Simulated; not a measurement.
## Single-point calculation, with input and output: C (part 1 of 3)

System: C (slab, 21 atoms in the cell).
Method: DFT, PBE, plane waves, PAW, PAW set soft_1, no spin polarisation.

The structure derives from a Materials Project entry. Figures and captions count atoms from 1; the log counts them from 0 in places.

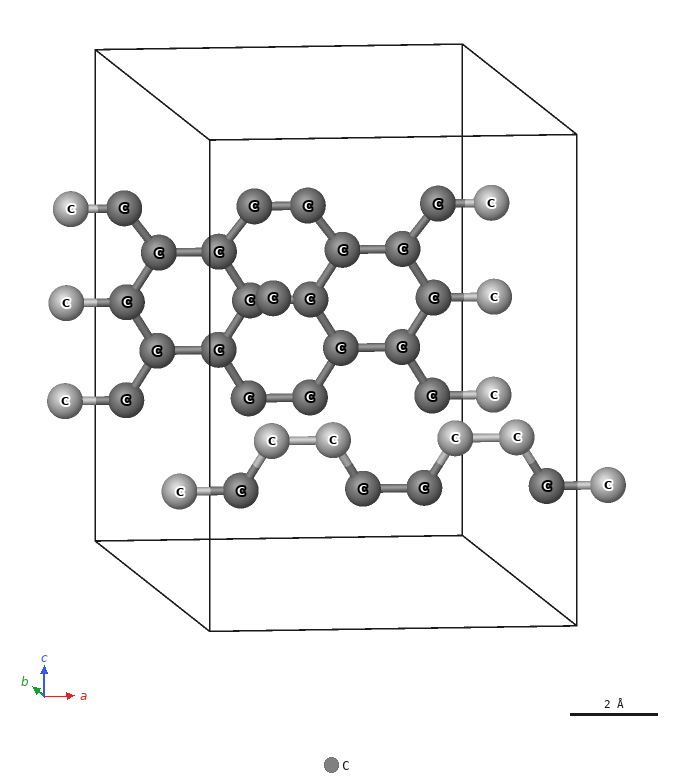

**Figure 1.** The structure (ball-and-stick view of the cell of the calculation, with the vacuum cut short, seen slightly off an axis; neighbours outside the cell are drawn fainter).

## The input
```yaml
crystal:
  lattice:
    - [8.5436715397, 0.0, 0.0]
    - [-2.1359178849, 8.6110540261, 0.0]
    - [0.0, 0.0, 20.2788007832]
  atoms:
    - { symbol: C, position: [0.0782061927, 0.9794914374, 0.1972503228] }
    - { symbol: C, position: [0.5782061927, 0.9794914374, 0.1972503228] }
    - { symbol: C, position: [0.411539526, 0.9794914374, 0.1972503228] }
    - { symbol: C, position: [0.911539526, 0.9794914374, 0.1972503228] }
    - { symbol: C, position: [0.3230790521, 0.9589828749, 0.2574344515] }
    - { symbol: C, position: [0.8230790521, 0.9589828749, 0.2574344515] }
    - { symbol: C, position: [0.1564123854, 0.9589828749, 0.2574344515] }
    - { symbol: C, position: [0.6564123854, 0.9589828749, 0.2574344515] }
    - { symbol: C, position: [0.066902114, 0.938382821, 0.3175270363] }
    - { symbol: C, position: [0.566902114, 0.938382821, 0.3175270363] }
    - { symbol: C, position: [0.4022889475, 0.9383826198, 0.3175270428] }
    - { symbol: C, position: [0.9022889475, 0.9383826198, 0.3175270428] }
    - { symbol: C, position: [0.3111130272, 0.9176686575, 0.3778997954] }
    - { symbol: C, position: [0.8111130272, 0.9176686575, 0.3778997954] }
    - { symbol: C, position: [0.147720969, 0.9176686633, 0.3778997232] }
    - { symbol: C, position: [0.647720969, 0.9176686633, 0.3778997232] }
    - { symbol: C, position: [0.0473696781, 0.898795472, 0.4329048592] }
    - { symbol: C, position: [0.5473696781, 0.898795472, 0.4329048592] }
    - { symbol: C, position: [0.402026149, 0.898794767, 0.432905322] }
    - { symbol: C, position: [0.902026149, 0.898794767, 0.432905322] }
    - { symbol: C, position: [0.2973696781, 1.398795472, 0.378341201] }
basis:
  ecutwfc: 420
kpoints:
  mp_grid: { grid: [4, 3, 1] }
hamiltonian:
  xc: pbe
  pseudopotentials: { kind: paw, paw: { folder: soft_1 } }
scf:
  occupations: { method: gaussian, width: 0.1 }
  mixing: { algorithm: msr1, beta: 0.9, ndim: 16 }
output:
  forces: true
  eigenvalues: true
efield:
  axis: 3
  dipole_correction: true
  ramp_width: 0.04
```

Command:
```bash
dft run input.yaml --threads 4 --pin off --max-ram 12288MiB --backend cpu --events-out ev --progress --plain --runs-dir out
```

## Log
```
Engine: dft, x86_64-unknown-linux-gnu
Pseudopotentials: kind: paw
Pseudopotential: C, paw, valence charge 4, recommended cutoff 420 eV (normal), [file]
Functional definition: PBE
  parameter kappa = 0.804
  parameter beta = 0.06672455060314922
  exchange = pbe_x(kappa = kappa, mu = beta*pi^2/3)
  correlation = pbe_c(beta = beta)
Crystal: 21 atoms, lattice volume = 1491.912 Å³
Basis set: ecut = 420 eV, 29123 PW (Γ), exchange–correlation on 120×120×288 points (8 copies of the dense FFT grid, shifted against one another)
Bands: 63, of which v1, the nominal top of the filled ones, is band 42 counted from 1 (41 counted from 0)
Symmetry: 1 space group operations
Space group: P1 (ITA 1), of the structure as read, at distance tolerance 1.1e-4 Å
k-points: 7 of 12 (time reversal used)
Non-local potential: C, projectors of the file, l = 0: 2, l = 1: 2, l = 2: 1
PAW form: soft (Blöchl's): semilocal exchange-correlation on the pseudo side does not see the compensation charge
PAW one-centre angular grid: C, 110 points (default); XC on 64 Gauss nodes
Initial density: superposition of atomic densities (neutral atoms: chi_scale 0, normalization atom)
Initial wavefunctions: pseudopotential atomic-orbital guess
Functional: x = pbe(κ = 0.804, μ = 0.2195149727645171), c = pbe(β = 0.06672455060314922)
```

The run behind this (21 atoms in its input) took 29 s on 4 threads of Intel Xeon 6975P-C (Granite Rapids), with a peak memory of 2.2 GiB. The host was shared with other jobs. The program was a development build.
